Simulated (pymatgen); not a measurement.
# What a change of the lattice constants does to the lines of Ca₂Ni₇

Ca₂Ni₇ in the trigonal space group R3̄m, a = 4.989 Å and c = 35.853 Å (computed by DFT). Kinematic patterns for Co Kα radiation (1.7903 Å), computed for this cell and for copies with all axes scaled by −2.0 % and +2.0 %.

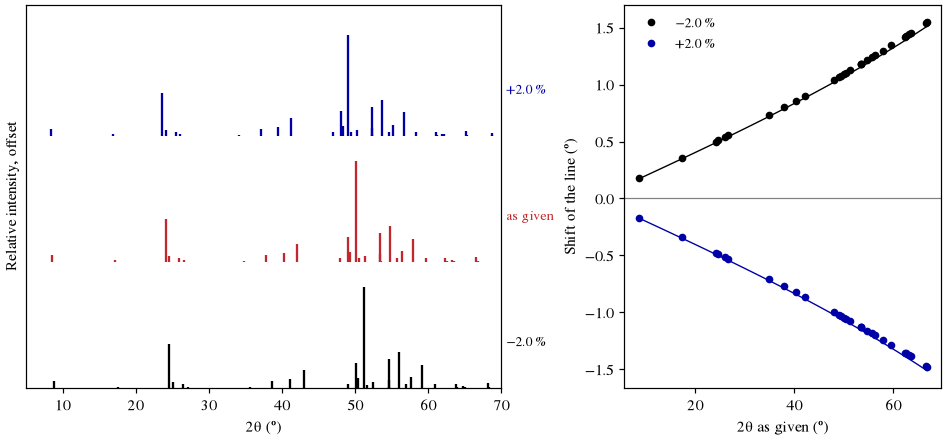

When every axis shrinks by 2.0 %, (003) at 8.59° moves by 0.18° and (122) at 66.80° by 1.55°. Differentiating Bragg's law gives Δ(2θ) = −2 tan θ · Δd/d (the curves on the right), so the same strain shifts lines at high angles most. That's why lattice constants are best taken from them. Whether Ca₂Ni₇ takes this structure at room conditions isn't tested here.

Run times and hardware (pymatgen, X-ray powder pattern, Ca2Ni7): 3 runs, 1.2 s each, on 1 thread of Arm Neoverse V2, shared host.
